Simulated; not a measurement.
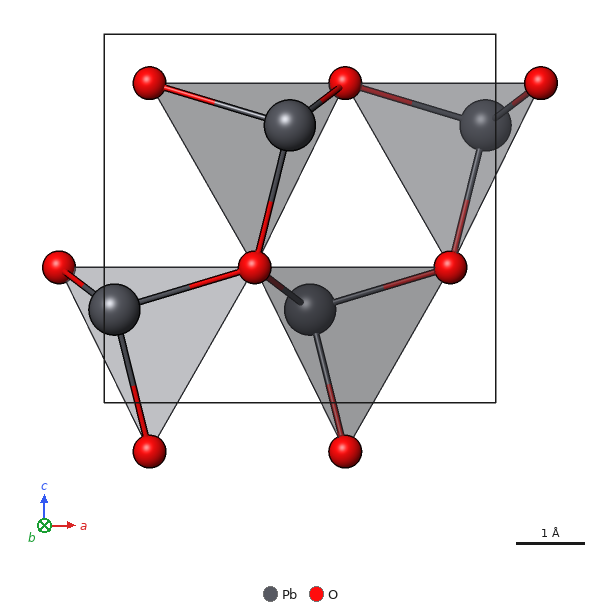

Figure 1. The input geometry (polyhedral view of the cell of the calculation, along the b axis; polyhedra are completed across the faces of the cell).

# Single-point calculation of PbO

PbO (P1, 8 atoms in the cell), computed with DFT PBE, scalar-relativistic, plane waves, PAW, no spin polarisation.

The structure derives from a Materials Project entry. Figures and captions count atoms from 1; the log counts them from 0 in places.

## Input file
```yaml
crystal:
  lattice:
    - [5.79079, 0.0, 0.0]
    - [0.0, 5.95512, 0.0]
    - [0.0, 0.0, 5.4517]
  atoms:
    - { symbol: Pb, position: [0.474081, 0.278627, 0.752484] }
    - { symbol: Pb, position: [0.974081, 0.721373, 0.752484] }
    - { symbol: Pb, position: [0.525919, 0.721373, 0.252484] }
    - { symbol: Pb, position: [0.025919, 0.278627, 0.252484] }
    - { symbol: O, position: [0.115667, 0.384477, 0.86705] }
    - { symbol: O, position: [0.615667, 0.6239191364, 0.86705] }
    - { symbol: O, position: [0.384333, 0.384477, 0.36705] }
    - { symbol: O, position: [0.884333, 0.615523, 0.36705] }
basis:
  ecutwfc: 420
  fft_grid_basis: typed
kpoints:
  mp_grid: { grid: [6, 4, 6] }
hamiltonian:
  xc: pbe
  pseudopotentials: { kind: paw }
scf:
  occupations: { method: gaussian, width: 0.05 }
output:
  forces: true
  stress: true
  eigenvalues: true
  bader: true
  write_density: true
  volumetric_format: npy
```

Machine: 2 threads of Arm Neoverse N1, 98 GiB of memory available, shared host.

Run as:
```bash
dft run input.yaml --threads 2 --pin off --max-ram 4096MiB --backend cpu --events-out ev --progress --plain --runs-dir out
```

## Output
```
Engine: dft, aarch64-unknown-linux-gnu
Pseudopotentials: kind: paw
Pseudopotential: Pb, paw, valence charge 14, recommended cutoff 420 eV (normal), Pb.paw
Pseudopotential: O, paw, valence charge 6, recommended cutoff 420 eV (normal), O.paw
Functional definition: PBE
  parameter kappa = 0.804
  parameter beta = 0.06672455060314922
  exchange = pbe_x(kappa = kappa, mu = beta*pi^2/3)
  correlation = pbe_c(beta = beta)
Crystal: 8 atoms, lattice volume = 188.001 Å³
Basis set: ecut = 420 eV, 3683 PW (Γ), exchange–correlation on 80×80×80 points (8 copies of the dense FFT grid, shifted against one another)
Bands: 48, of which v1, the nominal top of the filled ones, is band 40 counted from 1 (39 counted from 0)
Symmetry: 1 space group operations
Space group: P1 (ITA 1), of the structure as read, at distance tolerance 5.7e-5 Å
k-points: 76 of 144 (time reversal used)
Non-local potential: Pb, projectors of the file, l = 0: 2, l = 1: 2, l = 2: 2, l = 3: 2
Non-local potential: O, projectors of the file, l = 0: 2, l = 1: 2, l = 2: 1
PAW form: soft (Blöchl's): semilocal exchange-correlation on the pseudo side does not see the compensation charge
PAW one-centre angular grid: Pb, 590 points (default); XC on 64 Gauss nodes
PAW one-centre angular grid: O, 110 points (default); XC on 64 Gauss nodes
Initial density: superposition of atomic densities (neutral atoms: chi_scale 0, normalization atom), corrected by the library's trained network
Initial wavefunctions: pseudopotential atomic-orbital guess
Functional: x = pbe(κ = 0.804, μ = 0.2195149727645171), c = pbe(β = 0.06672455060314922)
SCF iter   1: F=—  HF=-49894.128239 eV  |F-HF|=—  |Δ(HF+E_count)|=         —  Δρ=1.62e-3  dr2=6.51e-3  ethr=1.77e-3  ⟨swp⟩=6.6  Hψ=16182  notcnv=0  defer=2
preconditioner: auto → Resta (q_TF=auto, 2.366 Å⁻¹)  ε∞=3.6  [insulator: Δε(μ)=2.287 eV  Ē_g=15.015 eV  σ=0.050 eV  W_gap=1.00  n_scr=32 (ndim 8)  ℏωp=24.2 eV  f_vac=0.082  D(μ)=0.00/eV (n_scr^D=0)  ε∞_Penn≈3.6]
SCF iter   2: F=—  HF=-49894.129875 eV  |F-HF|=—  |Δ(HF+E_count)|=   1.64e-3  Δρ=9.11e-4  dr2=9.45e-4  ethr=8.14e-6  ⟨swp⟩=2.5  Hψ=7460  notcnv=0  defer=71
SCF iter   3: F=—  HF=-49894.130222 eV  |F-HF|=—  |Δ(HF+E_count)|=   3.47e-4  Δρ=4.06e-4  dr2=3.46e-4  ethr=1.18e-6  ⟨swp⟩=2.1  Hψ=6218  notcnv=0  defer=71
SCF iter   4: F=—  HF=-49894.130414 eV  |F-HF|=—  |Δ(HF+E_count)|=   1.92e-4  Δρ=1.43e-4  dr2=3.32e-5  ethr=4.32e-7  ⟨swp⟩=2.0  Hψ=4585  notcnv=0  defer=71
SCF iter   5: F=—  HF=-49894.130519 eV  |F-HF|=—  |Δ(HF+E_count)|=   1.05e-4  Δρ=7.95e-5  dr2=1.20e-5  ethr=4.15e-8  ⟨swp⟩=2.0  Hψ=6248  notcnv=0  defer=71
SCF iter   6: F=—  HF=-49894.130520 eV  |F-HF|=—  |Δ(HF+E_count)|=   3.81e-7  Δρ=3.00e-5  dr2=1.45e-6  ethr=1.50e-8  ⟨swp⟩=2.0  Hψ=4304  notcnv=0  defer=71
SCF iter   7: F=—  HF=-49894.130521 eV  |F-HF|=—  |Δ(HF+E_count)|=   9.63e-7  Δρ=7.26e-6  dr2=1.11e-7  ethr=1.81e-9  ⟨swp⟩=2.0  Hψ=4601  notcnv=0  defer=71
SCF iter   8: F=-49894.130521 eV  HF=-49894.130521 eV  |F-HF|=9.20e-9  |Δ(HF+E_count)|=   1.50e-7  Δρ=1.56e-6  dr2=5.75e-9  ethr=1.25e-10  ⟨swp⟩=9.8  Hψ=15888  notcnv=0
SCF 1 converged in 8 iterations: F = -49894.130521 eV  dr2 = 5.75e-9
  greatest PAW one-centre occupation: 0.981 electrons in one spin orbital (limit 2), on the Pb atom at site 1 (counted from 0), in its partial waves of l = 2
SCF converged after 8 iterations
Free energy (F): -49894.130521 eV
Harris-Foulkes:  -49894.130521 eV  (|F-HF|=9.20e-9)
Internal energy: -49894.130521 eV  (E = F + TS)
E sigma→0 (E₀):  -49894.130521 eV
Fermi energy:    7.148068 eV
--- Per-component energies (eV) ---
  E_band       = -367.857262
  E_kinetic    = 1848.472037
  E_local      = -7112.840380  (includes V_loc(G=0)·N_el)
  E_nonlocal   = 1595.347447
  E_hartree    = 2842.981487
  E_xc         = -1175.120227
  E_vxc        = -901.982620  (∫ρ·V_xc dr)
  E_paw        = -42255.542129  (= ΣΔE_a)
  E_vpaw       = -1482.827778  (= ΣTr[D̂ρ^β])
  E_aug_tail   = 0.009616  (compensation charges beyond the density's cutoff)
  E_ewald      = -5637.438372
  E_smearing   = -0.000000  (= −TS)
  E_closure    = -0.000000  (closes the sum)
  Σ components = -49894.130521   (vs F -49894.130521, Δ=0.00e0)
--- Forces (eV/Å), atoms counted from 1 ---
  atom   1  Pb     0.00739579     0.30426324     0.05279323
  atom   2  Pb     0.05032924     0.00982591     0.00702136
  atom   3  Pb     0.01210422     0.01679208     0.10904464
  atom   4  Pb     0.02474766     0.07948948     0.04041920
  atom   5  O     -0.01414625    -0.04786436    -0.02839428
  atom   6  O     -0.13570712    -0.28354996    -0.13144938
  atom   7  O      0.03079690    -0.06045479    -0.01500059
  atom   8  O      0.02448198    -0.01849407    -0.03444185
  max |Σ_I F_I| component: 7.67e-6 eV/Å
--- Stress (GPa, compression-positive) ---
       -0.098533      -0.059513      -0.045307
       -0.059513      -0.162059      -0.053144
       -0.045307      -0.053144      -0.093423
  P = ⅓ Tr σ = -0.1180 GPa (-1.180 kbar)
--- Band table (eV; the first three rows and the last of 76) ---
  k-point 0: bands = ["-11.4867", "-11.4669", "-11.4246", "-11.3392", "-9.6067", "-9.5624", "-9.5581", "-9.5512", "-9.5363", "-9.5213", "-9.5080", "-9.4905", "-9.4530", "-9.4331", "-9.4277", "-9.4068", "-9.3898", "-9.3855", "-9.3592", "-9.3566", "-9.3468", "-8.3877", "-8.3234", "-8.2802", "-0.9918", "-0.9799", "-0.9268", "0.1650", "2.5209", "2.5502", "3.1049", "3.3374", "4.0309", "4.1371", "4.1469", "4.5248", "4.8880", "5.0106", "5.4999", "6.0147", "8.9442", "9.2517", "9.3254", "10.6277", "11.4112", "11.7932", "11.8639", "12.1380"]
  k-point 1: bands = ["-11.4778", "-11.4569", "-11.4203", "-11.3407", "-9.6004", "-9.5611", "-9.5531", "-9.5427", "-9.5347", "-9.5044", "-9.4963", "-9.4851", "-9.4538", "-9.4351", "-9.4300", "-9.4113", "-9.3922", "-9.3846", "-9.3624", "-9.3583", "-9.3412", "-8.4178", "-8.3793", "-8.2952", "-1.0646", "-1.0396", "-0.8413", "0.1067", "2.6030", "2.6171", "3.2767", "3.4927", "3.9206", "4.1237", "4.2726", "4.3871", "4.9764", "5.0426", "5.3156", "5.9387", "9.0023", "9.4070", "9.4982", "10.5205", "11.4045", "11.4391", "11.5101", "11.9048"]
  k-point 2: bands = ["-11.4576", "-11.4391", "-11.4053", "-11.3502", "-9.5845", "-9.5590", "-9.5501", "-9.5379", "-9.5190", "-9.4963", "-9.4860", "-9.4702", "-9.4519", "-9.4440", "-9.4281", "-9.4182", "-9.4004", "-9.3897", "-9.3678", "-9.3609", "-9.2341", "-8.6719", "-8.3641", "-8.3125", "-1.1956", "-1.1564", "-0.6193", "-0.0697", "2.8230", "2.8529", "3.4703", "3.5727", "3.9461", "4.1836", "4.2824", "4.5087", "4.9172", "4.9469", "5.1698", "5.7175", "9.2091", "9.7845", "9.9795", "10.1870", "10.8495", "10.8866", "11.1004", "11.3742"]
  k-point 75: bands = ["-11.4200", "-11.4164", "-11.3924", "-11.3729", "-9.5638", "-9.5620", "-9.5469", "-9.5362", "-9.5341", "-9.5050", "-9.4964", "-9.4834", "-9.4410", "-9.4311", "-9.4122", "-9.4000", "-9.3958", "-9.3930", "-9.3685", "-9.3668", "-8.7219", "-8.7010", "-8.6715", "-8.6541", "-0.9868", "-0.9505", "-0.9467", "-0.8926", "3.5002", "3.5070", "3.5181", "3.5402", "4.4503", "4.4537", "4.4673", "4.4966", "5.1662", "5.2030", "5.2335", "5.2553", "8.3917", "8.3960", "8.4368", "8.4599", "12.5465", "12.6599", "12.6691", "12.6954"]
--- Bader charges: 8 sites ---
  site symbol  charge [e]  shift [e]
     0     Pb      1.1732     0.0000
     1     Pb      1.1715     0.0001
     2     Pb      1.1719     0.0001
     3     Pb      1.1707     0.0001
     4      O     -1.1721     0.0001
     5      O     -1.1715     0.0001
     6      O     -1.1718     0.0001
     7      O     -1.1720     0.0001
  estimated error of the sums over rays = 3.0e-4 e
```

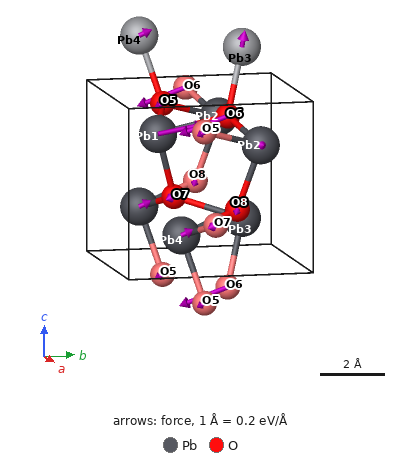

Figure 2. Forces on the atoms as pink arrows (ball-and-stick view of the cell of the calculation, seen slightly off an axis; neighbours outside the cell are drawn fainter; atoms are numbered from 1 in the order of the input). The largest act on O6 (0.34 eV/Å); Pb1 (0.31 eV/Å); Pb3 (0.11 eV/Å). The geometry is not a stationary point of this energy.

## Summary

- outcome: converged
- space group (tolerance 0.01 Å): P1 (1)
- electrons treated: 80
- free energy: −49894.1305 eV
- Fermi energy: 7.148 eV
- gap on the k-point mesh: 2.27 eV
- pressure: −0.12 GPa
- largest force (length of the vector): 0.341 eV/Å
- wall time: 1.7 min (CPU time 3.5 min)
- peak memory: 0.69 GiB

## Notes

Spin–orbit coupling is left out, which matters for Pb.
